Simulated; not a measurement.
**ZnS: an energy map of one atom**

This session takes ZnS and sets out to map the energy of atom 1 (Zn) over a plane.

Method: DFT PBEsol, scalar-relativistic, plane waves, PAW.

## (1) The structure to begin with

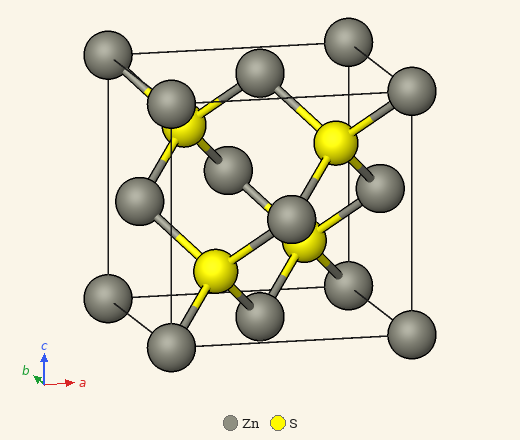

Start, viewed slightly off an axis; zinc grey, sulfur yellow. Atoms on the faces are drawn again on the opposite ones. The cell drawn here is the conventional one.

Coordinates:

```cif
data_structure
_symmetry_space_group_name_H-M 'P 1'
_symmetry_Int_Tables_number 1
_cell_length_a 3.8250
_cell_length_b 3.8250
_cell_length_c 3.8250
_cell_angle_alpha 60.000
_cell_angle_beta 60.000
_cell_angle_gamma 60.000
_cell_volume 39.57
loop_
_atom_site_label
_atom_site_type_symbol
_atom_site_fract_x
_atom_site_fract_y
_atom_site_fract_z
_atom_site_occupancy
Zn1 Zn 0.00000 0.00000 0.00000 1
S1 S 0.75000 0.75000 0.75000 1
```

Source of the structure: the Crystallography Open Database.

## (2) Quick check of gap, pressure and forces

The input, input.yaml:

```yaml
crystal:
  lattice:
    - [0.0, 2.70465, 2.70465]
    - [2.70465, 0.0, 2.70465]
    - [2.70465, 2.70465, 0.0]
  atoms:
    - { symbol: Zn, position: [0.0, 0.0, 0.0] }
    - { symbol: S, position: [0.75, 0.75, 0.75] }
basis:
  ecutwfc: 420
kpoints:
  mp_grid: { grid: [6, 6, 6] }
hamiltonian:
  xc: pbesol
scf:
  occupations: { method: gaussian, width: 0.1 }
output:
  forces: true
  stress: true
  eigenvalues: true
```

The log of the run:

```text
Warning: RAYON_NUM_THREADS=1 ignored (pool sized by the plan → 1); use --threads N
Engine: dft, aarch64-unknown-linux-gnu
Pseudopotentials: kind: paw
Pseudopotential: Zn, paw, valence charge 12, recommended cutoff 420 eV (normal), Zn.paw
Pseudopotential: S, paw, valence charge 6, recommended cutoff 420 eV (normal), S.paw
Functional definition: PBEsol
  exchange = pbesol_x
  correlation = pbesol_c
Crystal: 2 atoms, lattice volume = 39.570 Å³
Basis set: ecut = 420 eV, 749 PW (Γ), exchange–correlation on 54×54×54 points (8 copies of the dense FFT grid, shifted against one another)
Bands: 13, of which v1, the nominal top of the filled ones, is band 9 counted from 1 (8 counted from 0)
Symmetry: 24 space group operations
Space group: F-43m (ITA 216), of the structure as read, at distance tolerance 3.4e-5 Å
k-points: 16 of 216 (time reversal used)
Non-local potential: Zn, projectors of the file, l = 0: 2, l = 1: 2, l = 2: 3, l = 3: 1
Non-local potential: S, projectors of the file, l = 0: 2, l = 1: 2, l = 2: 2
PAW form: soft (Blöchl's): semilocal exchange-correlation on the pseudo side does not see the compensation charge
PAW frozen core: Zn, regenerated for the run's functional, and the local potential with it (the file was generated under x = pbe(κ = 0.804, μ = 0.2195149727645171), c = pbe(β = 0.06672455060314922))
PAW frozen core: S, regenerated for the run's functional, and the local potential with it (the file was generated under x = pbe(κ = 0.804, μ = 0.2195149727645171), c = pbe(β = 0.06672455060314922))
PAW one-centre angular grid: Zn, 590 points (default); XC on 64 Gauss nodes
PAW one-centre angular grid: S, 110 points (default); XC on 64 Gauss nodes
Initial density: superposition of atomic densities (neutral atoms: chi_scale 0, normalization atom), corrected by the library's trained network
Initial wavefunctions: pseudopotential atomic-orbital guess
Functional: x = pbesol(κ = 0.804, μ = 0.12345679012345678), c = pbesol(β = 0.046)
SCF iter   1: F=—  HF=-4167.433065 eV  |F-HF|=—  |Δ(HF+E_count)|=         —  Δρ=5.32e-3  dr2=1.34e-2  ethr=1.77e-3  ⟨swp⟩=5.0  Hψ=1188  notcnv=0
preconditioner: auto → none  [insulator: Δε(μ)=1.904 eV  Ē_g=12.081 eV  σ=0.100 eV  W_gap=1.00  n_scr=14 (ndim 8)  ℏωp=25.0 eV  f_vac=0.029  D(μ)=0.00/eV (n_scr^D=0)  ε∞_Penn≈5.3]
SCF iter   2: F=—  HF=-4167.428954 eV  |F-HF|=—  |Δ(HF+E_count)|=   4.11e-3  Δρ=8.75e-4  dr2=1.53e-4  ethr=7.47e-5  ⟨swp⟩=2.6  Hψ=482  notcnv=0
SCF iter   3: F=—  HF=-4167.428983 eV  |F-HF|=—  |Δ(HF+E_count)|=   2.90e-5  Δρ=7.00e-4  dr2=1.05e-4  ethr=8.49e-7  ⟨swp⟩=2.0  Hψ=334  notcnv=0
SCF iter   4: F=—  HF=-4167.428996 eV  |F-HF|=—  |Δ(HF+E_count)|=   1.36e-5  Δρ=2.59e-4  dr2=2.14e-5  ethr=5.86e-7  ⟨swp⟩=2.0  Hψ=336  notcnv=0
SCF iter   5: F=—  HF=-4167.428996 eV  |F-HF|=—  |Δ(HF+E_count)|=   5.05e-7  Δρ=2.33e-5  dr2=1.03e-7  ethr=1.19e-7  ⟨swp⟩=2.0  Hψ=336  notcnv=0
SCF iter   6: F=-4167.428996 eV  HF=-4167.428996 eV  |F-HF|=6.94e-10  |Δ(HF+E_count)|=   1.24e-7  Δρ=4.78e-6  dr2=5.36e-9  ethr=5.56e-10  ⟨swp⟩=5.1  Hψ=1019  notcnv=0
SCF 1 converged in 6 iterations: F = -4167.428996 eV  dr2 = 5.36e-9
SCF converged after 6 iterations
Free energy (F): -4167.428996 eV
Harris-Foulkes:  -4167.428996 eV  (|F-HF|=6.94e-10)
Internal energy: -4167.428996 eV  (E = F + TS)
E sigma→0 (E₀):  -4167.428996 eV
Fermi energy:    6.633161 eV
--- Per-component energies (eV) ---
  E_band       = 2.213301
  E_kinetic    = 237.869455
  E_local      = -2043.691317  (includes V_loc(G=0)·N_el)
  E_nonlocal   = 644.113640
  E_hartree    = 852.611567
  E_xc         = -231.666651
  E_vxc        = -139.731998  (∫ρ·V_xc dr)
  E_paw        = -2375.373399  (= ΣΔE_a)
  E_vpaw       = -401.571211  (= ΣTr[D̂ρ^β])
  E_aug_tail   = -0.000356  (compensation charges beyond the density's cutoff)
  E_ewald      = -1252.151240
  E_core_change = 0.859304  (= ΣΔE_core)
  E_smearing   = -0.000000  (= −TS)
  E_closure    = 0.000000  (closes the sum)
  Σ components = -4167.428996   (vs F -4167.428996, Δ=0.00e0)
--- Forces (eV/Å), atoms counted from 1 ---
  atom   1  Zn    -0.00000000     0.00000000    -0.00000000
  atom   2  S      0.00000000    -0.00000000     0.00000000
  max |Σ_I F_I| component: 5.55e-17 eV/Å
--- Stress (GPa, compression-positive) ---
       -2.157995      -0.000000      -0.000000
        0.000000      -2.157995       0.000000
       -0.000000       0.000000      -2.157995
  P = ⅓ Tr σ = -2.1580 GPa (-21.580 kbar)
--- Band table (eV; the first three rows and the last of 16) ---
  k-point 0: bands = ["-7.4822", "-0.7134", "-0.7134", "-0.7134", "-0.2181", "-0.2181", "5.6511", "5.6511", "5.6511", "7.6097", "11.9253", "11.9253", "11.9253"]
  k-point 1: bands = ["-7.2774", "-0.7085", "-0.6784", "-0.6784", "-0.2201", "-0.2201", "3.9356", "5.4025", "5.4025", "8.7441", "11.8892", "12.3265", "12.3265"]
  k-point 2: bands = ["-6.8119", "-0.6200", "-0.6200", "-0.5566", "-0.2066", "-0.2066", "1.7205", "4.9719", "4.9719", "8.9584", "12.5678", "12.5678", "13.3176"]
  k-point 15: bands = ["-6.2208", "-0.6270", "-0.4219", "-0.3346", "-0.1955", "0.1367", "1.0352", "2.9940", "3.0238", "10.3422", "10.9012", "14.5041", "14.5149"]
```

Run time: 1.8 s. Hardware: 1 thread of an Arm CPU, shared host; peak memory 0.27 GiB.

The cell is taken as given, not relaxed at this level.

## (3) The undisturbed cell

input.yaml, as its differences from that of step 2:

```diff
@@ -11,3 +11,3 @@
 kpoints:
-  mp_grid: { grid: [6, 6, 6] }
+  mp_grid: { grid: [10, 10, 10] }
 hamiltonian:
@@ -15,3 +15,3 @@
 scf:
-  occupations: { method: gaussian, width: 0.1 }
+  occupations: { method: gaussian, width: 0.05 }
 output:
```

The log of the run:

```text
Warning: RAYON_NUM_THREADS=1 ignored (pool sized by the plan → 1); use --threads N
[... 7 set-up lines as earlier in the session ...]
Crystal: 2 atoms, lattice volume = 39.570 Å³
Basis set: ecut = 420 eV, 749 PW (Γ), exchange–correlation on 54×54×54 points (8 copies of the dense FFT grid, shifted against one another)
Bands: 13, of which v1, the nominal top of the filled ones, is band 9 counted from 1 (8 counted from 0)
[... 2 set-up lines as earlier in the session ...]
k-points: 47 of 1000 (time reversal used)
[... 10 set-up lines as earlier in the session ...]
SCF iter   1: F=—  HF=-4167.436883 eV  |F-HF|=—  |Δ(HF+E_count)|=         —  Δρ=5.47e-3  dr2=1.43e-2  ethr=1.77e-3  ⟨swp⟩=5.2  Hψ=3557  notcnv=0
preconditioner: auto → none  [insulator: Δε(μ)=1.904 eV  Ē_g=12.079 eV  σ=0.050 eV  W_gap=1.00  n_scr=14 (ndim 8)  ℏωp=25.0 eV  f_vac=0.029  D(μ)=0.00/eV (n_scr^D=0)  ε∞_Penn≈5.3]
SCF iter   2: F=—  HF=-4167.432414 eV  |F-HF|=—  |Δ(HF+E_count)|=   4.47e-3  Δρ=9.02e-4  dr2=1.63e-4  ethr=7.94e-5  ⟨swp⟩=3.0  Hψ=1600  notcnv=0
SCF iter   3: F=—  HF=-4167.432443 eV  |F-HF|=—  |Δ(HF+E_count)|=   2.84e-5  Δρ=7.01e-4  dr2=1.06e-4  ethr=9.03e-7  ⟨swp⟩=2.0  Hψ=972  notcnv=0
SCF iter   4: F=—  HF=-4167.432462 eV  |F-HF|=—  |Δ(HF+E_count)|=   1.93e-5  Δρ=2.83e-4  dr2=2.61e-5  ethr=5.90e-7  ⟨swp⟩=2.0  Hψ=987  notcnv=0
SCF iter   5: F=—  HF=-4167.432457 eV  |F-HF|=—  |Δ(HF+E_count)|=   4.63e-6  Δρ=2.40e-5  dr2=1.11e-7  ethr=1.45e-7  ⟨swp⟩=2.0  Hψ=987  notcnv=0
SCF iter   6: F=-4167.432457 eV  HF=-4167.432457 eV  |F-HF|=1.65e-9  |Δ(HF+E_count)|=   1.35e-7  Δρ=4.92e-6  dr2=5.47e-9  ethr=5.56e-10  ⟨swp⟩=5.0  Hψ=2975  notcnv=0
SCF 1 converged in 6 iterations: F = -4167.432457 eV  dr2 = 5.47e-9
SCF converged after 6 iterations
Free energy (F): -4167.432457 eV
Harris-Foulkes:  -4167.432457 eV  (|F-HF|=1.65e-9)
Internal energy: -4167.432457 eV  (E = F + TS)
E sigma→0 (E₀):  -4167.432457 eV
Fermi energy:    6.628846 eV
--- Per-component energies (eV) ---
  E_band       = 2.188449
  E_kinetic    = 237.842638
  E_local      = -2043.640330  (includes V_loc(G=0)·N_el)
  E_nonlocal   = 644.100012
  E_hartree    = 852.574341
  E_xc         = -231.664055
  E_vxc        = -139.728196  (∫ρ·V_xc dr)
  E_paw        = -2375.352772  (= ΣΔE_a)
  E_vpaw       = -401.535996  (= ΣTr[D̂ρ^β])
  E_aug_tail   = -0.000356  (compensation charges beyond the density's cutoff)
  E_ewald      = -1252.151240
  E_core_change = 0.859304  (= ΣΔE_core)
  E_smearing   = -0.000000  (= −TS)
  E_closure    = -0.000000  (closes the sum)
  Σ components = -4167.432457   (vs F -4167.432457, Δ=0.00e0)
--- Forces (eV/Å), atoms counted from 1 ---
  atom   1  Zn    -0.00000000     0.00000000     0.00000000
  atom   2  S      0.00000000    -0.00000000     0.00000000
  max |Σ_I F_I| component: 6.01e-17 eV/Å
--- Stress (GPa, compression-positive) ---
       -2.176810      -0.000000      -0.000000
        0.000000      -2.176810       0.000000
       -0.000000       0.000000      -2.176810
  P = ⅓ Tr σ = -2.1768 GPa (-21.768 kbar)
--- Band table (eV; the first three rows and the last of 47) ---
  k-point 0: bands = ["-7.4852", "-0.7138", "-0.7138", "-0.7138", "-0.2181", "-0.2181", "5.6482", "5.6482", "5.6482", "7.6081", "11.9244", "11.9244", "11.9244"]
  k-point 1: bands = ["-7.4088", "-0.7148", "-0.7001", "-0.7001", "-0.2195", "-0.2195", "4.8349", "5.5499", "5.5499", "8.2394", "11.8263", "12.0951", "12.0951"]
  k-point 2: bands = ["-7.1978", "-0.6993", "-0.6662", "-0.6662", "-0.2196", "-0.2196", "3.4676", "5.3118", "5.3118", "8.8964", "12.0419", "12.4338", "12.4338"]
  k-point 46: bands = ["-6.2232", "-0.6013", "-0.4299", "-0.3123", "-0.2206", "0.1651", "1.0288", "2.9119", "2.9474", "10.8058", "11.2941", "13.8621", "14.0452"]
```

Run time: 4.2 s. Hardware: 1 thread of an Arm CPU, shared host; peak memory 0.31 GiB.

The reference gives a free energy of -4167.4325 eV, pressure -2.18 GPa, largest force 0.000 eV/Å and gap on the mesh 1.96 eV.

## (4) Next: an energy map of one atom

Atom 1 (Zn) is moved by p along (1.000, 0.000, 0.000) and q along (0.000, 1.000, 0.000) (Å), all else fixed; its images in the other cells move with it. Points alike by symmetry are run once.

## (5) Point p = -0.300, q = -0.300

input.yaml, as its differences from that of step 3:

```diff
@@ -6,3 +6,3 @@
   atoms:
-    - { symbol: Zn, position: [0.0, 0.0, 0.0] }
+    - { symbol: Zn, position: [0.0, 0.0, -0.1109200821] }
     - { symbol: S, position: [0.75, 0.75, 0.75] }
```

The log of the run:

```text
Warning: RAYON_NUM_THREADS=1 ignored (pool sized by the plan → 1); use --threads N
[... 7 set-up lines as earlier in the session ...]
Crystal: 2 atoms, lattice volume = 39.570 Å³
Basis set: ecut = 420 eV, 749 PW (Γ), exchange–correlation on 54×54×54 points (8 copies of the dense FFT grid, shifted against one another)
Bands: 13, of which v1, the nominal top of the filled ones, is band 9 counted from 1 (8 counted from 0)
Symmetry: 2 space group operations
Space group: Cm (ITA 8), of the structure as read, at distance tolerance 3.4e-5 Å
k-points: 282 of 1000 (time reversal used)
[... 10 set-up lines as earlier in the session ...]
SCF iter   1: F=—  HF=-4166.862168 eV  |F-HF|=—  |Δ(HF+E_count)|=         —  Δρ=5.29e-3  dr2=1.41e-2  ethr=1.77e-3  ⟨swp⟩=5.6  Hψ=22908  notcnv=0
preconditioner: auto → none  [insulator: Δε(μ)=1.816 eV  Ē_g=12.265 eV  σ=0.050 eV  W_gap=1.00  n_scr=14 (ndim 8)  ℏωp=25.0 eV  f_vac=0.021  D(μ)=0.00/eV (n_scr^D=0)  ε∞_Penn≈5.2]
SCF iter   2: F=—  HF=-4166.857543 eV  |F-HF|=—  |Δ(HF+E_count)|=   4.62e-3  Δρ=1.08e-3  dr2=2.53e-4  ethr=7.85e-5  ⟨swp⟩=2.7  Hψ=9570  notcnv=0
SCF iter   3: F=—  HF=-4166.857581 eV  |F-HF|=—  |Δ(HF+E_count)|=   3.84e-5  Δρ=7.13e-4  dr2=1.21e-4  ethr=1.41e-6  ⟨swp⟩=2.0  Hψ=5885  notcnv=0
SCF iter   4: F=—  HF=-4166.857607 eV  |F-HF|=—  |Δ(HF+E_count)|=   2.62e-5  Δρ=3.09e-4  dr2=3.19e-5  ethr=6.72e-7  ⟨swp⟩=2.0  Hψ=5840  notcnv=0
SCF iter   5: F=—  HF=-4166.857602 eV  |F-HF|=—  |Δ(HF+E_count)|=   5.68e-6  Δρ=4.76e-5  dr2=5.33e-7  ethr=1.77e-7  ⟨swp⟩=2.0  Hψ=5918  notcnv=0
SCF iter   6: F=-4166.857602 eV  HF=-4166.857602 eV  |F-HF|=2.50e-8  |Δ(HF+E_count)|=   3.92e-7  Δρ=1.06e-5  dr2=2.10e-8  ethr=5.56e-10  ⟨swp⟩=6.0  Hψ=18765  notcnv=0
SCF 1 converged in 6 iterations: F = -4166.857602 eV  dr2 = 2.10e-8
SCF converged after 6 iterations
Free energy (F): -4166.857602 eV
Harris-Foulkes:  -4166.857602 eV  (|F-HF|=2.50e-8)
Internal energy: -4166.857602 eV  (E = F + TS)
E sigma→0 (E₀):  -4166.857602 eV
Fermi energy:    6.735075 eV
--- Per-component energies (eV) ---
  E_band       = -1.405867
  E_kinetic    = 239.200133
  E_local      = -2059.400858  (includes V_loc(G=0)·N_el)
  E_nonlocal   = 643.531623
  E_hartree    = 857.767258
  E_xc         = -232.340749
  E_vxc        = -140.544897  (∫ρ·V_xc dr)
  E_paw        = -2374.358192  (= ΣΔE_a)
  E_vpaw       = -399.723967  (= ΣTr[D̂ρ^β])
  E_aug_tail   = -0.000364  (compensation charges beyond the density's cutoff)
  E_ewald      = -1242.115758
  E_core_change = 0.859304  (= ΣΔE_core)
  E_smearing   = -0.000000  (= −TS)
  E_closure    = 0.000000  (closes the sum)
  Σ components = -4166.857602   (vs F -4166.857602, Δ=0.00e0)
--- Forces (eV/Å), atoms counted from 1 ---
  atom   1  Zn     2.16580297     2.16580297     2.23216490
  atom   2  S     -2.16580420    -2.16580420    -2.23214950
  max |Σ_I F_I| component: 1.54e-5 eV/Å
--- Stress (GPa, compression-positive) ---
        2.678731       6.963079       8.707422
        6.963079       2.678731       8.707422
        8.707423       8.707423       7.400984
  P = ⅓ Tr σ = 4.2528 GPa (42.528 kbar)
--- Band table (eV; the first three rows and the last of 282) ---
  k-point 0: bands = ["-7.6696", "-1.3058", "-1.0627", "-0.7614", "-0.5262", "-0.4849", "5.0387", "5.7246", "5.7983", "7.6719", "11.6980", "12.3164", "12.6315"]
  k-point 1: bands = ["-7.6041", "-1.2963", "-1.0637", "-0.7555", "-0.5253", "-0.4807", "4.9261", "5.0659", "5.7463", "8.1739", "11.7409", "12.1171", "12.7459"]
  k-point 2: bands = ["-7.4248", "-1.2707", "-1.0676", "-0.7275", "-0.5185", "-0.4679", "3.7650", "4.8269", "5.6208", "8.6548", "11.7581", "12.1711", "12.9724"]
  k-point 281: bands = ["-6.6154", "-1.0321", "-0.6703", "-0.6588", "-0.5524", "-0.4286", "0.0032", "4.2284", "5.0530", "9.3809", "12.1991", "13.5551", "14.4830"]
```

Run time: 23 s. Hardware: 1 thread of an Arm CPU, shared host; peak memory 0.44 GiB.

## (6) Point p = -0.300, q = 0.000

input.yaml, as its differences from that of step 5:

```diff
@@ -6,3 +6,3 @@
   atoms:
-    - { symbol: Zn, position: [0.0, 0.0, -0.1109200821] }
+    - { symbol: Zn, position: [0.055460041, -0.055460041, -0.055460041] }
     - { symbol: S, position: [0.75, 0.75, 0.75] }
```

The log of the run:

```text
Warning: RAYON_NUM_THREADS=1 ignored (pool sized by the plan → 1); use --threads N
[... 7 set-up lines as earlier in the session ...]
Crystal: 2 atoms, lattice volume = 39.570 Å³
Basis set: ecut = 420 eV, 749 PW (Γ), exchange–correlation on 54×54×54 points (8 copies of the dense FFT grid, shifted against one another)
Bands: 13, of which v1, the nominal top of the filled ones, is band 9 counted from 1 (8 counted from 0)
Symmetry: 4 space group operations
Space group: Imm2 (ITA 44), of the structure as read, at distance tolerance 3.4e-5 Å
k-points: 171 of 1000 (time reversal used)
[... 10 set-up lines as earlier in the session ...]
SCF iter   1: F=—  HF=-4167.194488 eV  |F-HF|=—  |Δ(HF+E_count)|=         —  Δρ=5.40e-3  dr2=1.40e-2  ethr=1.77e-3  ⟨swp⟩=5.7  Hψ=13566  notcnv=0
preconditioner: auto → none  [insulator: Δε(μ)=1.859 eV  Ē_g=12.170 eV  σ=0.050 eV  W_gap=1.00  n_scr=14 (ndim 8)  ℏωp=25.0 eV  f_vac=0.024  D(μ)=0.00/eV (n_scr^D=0)  ε∞_Penn≈5.2]
SCF iter   2: F=—  HF=-4167.190006 eV  |F-HF|=—  |Δ(HF+E_count)|=   4.48e-3  Δρ=9.76e-4  dr2=1.97e-4  ethr=7.75e-5  ⟨swp⟩=2.7  Hψ=5775  notcnv=0
SCF iter   3: F=—  HF=-4167.190034 eV  |F-HF|=—  |Δ(HF+E_count)|=   2.84e-5  Δρ=7.46e-4  dr2=1.26e-4  ethr=1.10e-6  ⟨swp⟩=2.0  Hψ=3607  notcnv=0
SCF iter   4: F=—  HF=-4167.190047 eV  |F-HF|=—  |Δ(HF+E_count)|=   1.34e-5  Δρ=2.63e-4  dr2=2.60e-5  ethr=6.99e-7  ⟨swp⟩=2.0  Hψ=3568  notcnv=0
SCF iter   5: F=—  HF=-4167.190050 eV  |F-HF|=—  |Δ(HF+E_count)|=   2.37e-6  Δρ=4.09e-5  dr2=4.43e-7  ethr=1.44e-7  ⟨swp⟩=2.0  Hψ=3585  notcnv=0
SCF iter   6: F=-4167.190050 eV  HF=-4167.190050 eV  |F-HF|=1.63e-8  |Δ(HF+E_count)|=   2.34e-7  Δρ=7.99e-6  dr2=1.21e-8  ethr=5.56e-10  ⟨swp⟩=6.0  Hψ=11322  notcnv=0
SCF 1 converged in 6 iterations: F = -4167.190050 eV  dr2 = 1.21e-8
SCF converged after 6 iterations
Free energy (F): -4167.190050 eV
Harris-Foulkes:  -4167.190050 eV  (|F-HF|=1.63e-8)
Internal energy: -4167.190050 eV  (E = F + TS)
E sigma→0 (E₀):  -4167.190050 eV
Fermi energy:    6.711163 eV
--- Per-component energies (eV) ---
  E_band       = 0.421505
  E_kinetic    = 238.493203
  E_local      = -2051.059708  (includes V_loc(G=0)·N_el)
  E_nonlocal   = 643.757347
  E_hartree    = 854.979474
  E_xc         = -231.993937
  E_vxc        = -140.128541  (∫ρ·V_xc dr)
  E_paw        = -2374.834388  (= ΣΔE_a)
  E_vpaw       = -400.598078  (= ΣTr[D̂ρ^β])
  E_aug_tail   = -0.000369  (compensation charges beyond the density's cutoff)
  E_ewald      = -1247.390976
  E_core_change = 0.859304  (= ΣΔE_core)
  E_smearing   = -0.000000  (= −TS)
  E_closure    = 0.000000  (closes the sum)
  Σ components = -4167.190050   (vs F -4167.190050, Δ=0.00e0)
--- Forces (eV/Å), atoms counted from 1 ---
  atom   1  Zn     1.57139618     0.00000000    -0.00000000
  atom   2  S     -1.57140311    -0.00000000    -0.00000000
  max |Σ_I F_I| component: 6.94e-6 eV/Å
--- Stress (GPa, compression-positive) ---
       -1.164760       0.000000      -0.000000
        0.000000       1.633631       6.485046
       -0.000000       6.485046       1.633631
  P = ⅓ Tr σ = 0.7008 GPa (7.008 kbar)
--- Band table (eV; the first three rows and the last of 171) ---
  k-point 0: bands = ["-7.5730", "-1.0730", "-0.8676", "-0.6548", "-0.3843", "-0.3502", "5.1858", "5.7524", "5.7532", "7.6686", "11.8839", "12.0405", "12.3081"]
  k-point 1: bands = ["-7.5023", "-1.0604", "-0.8641", "-0.6518", "-0.3848", "-0.3479", "4.9725", "5.0981", "5.6975", "8.2580", "11.7485", "12.1021", "12.4835"]
  k-point 2: bands = ["-7.3082", "-1.0280", "-0.8510", "-0.6330", "-0.3842", "-0.3386", "3.6532", "4.8820", "5.5615", "8.8281", "11.8457", "12.2279", "12.8547"]
  k-point 170: bands = ["-6.3197", "-0.8812", "-0.6094", "-0.4941", "-0.3728", "-0.0325", "0.8913", "3.0212", "3.3147", "10.7356", "11.3618", "13.4551", "14.5710"]
```

Wall time 14 s (1 thread of an Arm CPU, shared host); peak memory 0.38 GiB.

(Part 1 of 2 ends here.)

Hardware used for the timed runs behind this: 1 to 2 threads of Arm Neoverse V1 (where recorded). Some machines were shared, and the program was a development build.
